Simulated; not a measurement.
# Bands of InAg₃ along high-symmetry lines

InAg₃ (space group Pm3̄m, No. 221), with a = 4.144 Å. These bands were taken from an r²SCAN calculation by the program (a plane-wave cutoff of 500 eV and 8 × 8 × 8 k-points). Dots are the computed points. Zero is the Fermi level.

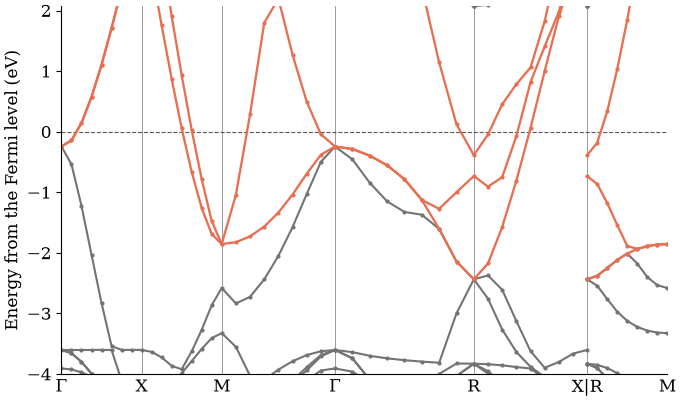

There is no gap: three bands pass through the Fermi level on the path. The lowest of them runs from −2.44 eV at R to 3.37 eV at X. Another, higher up, runs from −1.94 eV between M and R (about 37 % of the way from M) to 3.42 eV between X and M (about 13 % of the way from X). No spin–orbit coupling is included, which for In changes the bands noticeably.

The run (SCF, states at listed k-points, bands and DOS, r2SCAN, InAg3, 4 atoms, k-mesh 8×8×8, cutoff 500 eV, dense mesh 12×12×12) took 11 s on 4 threads of Arm Neoverse V2, shared host.
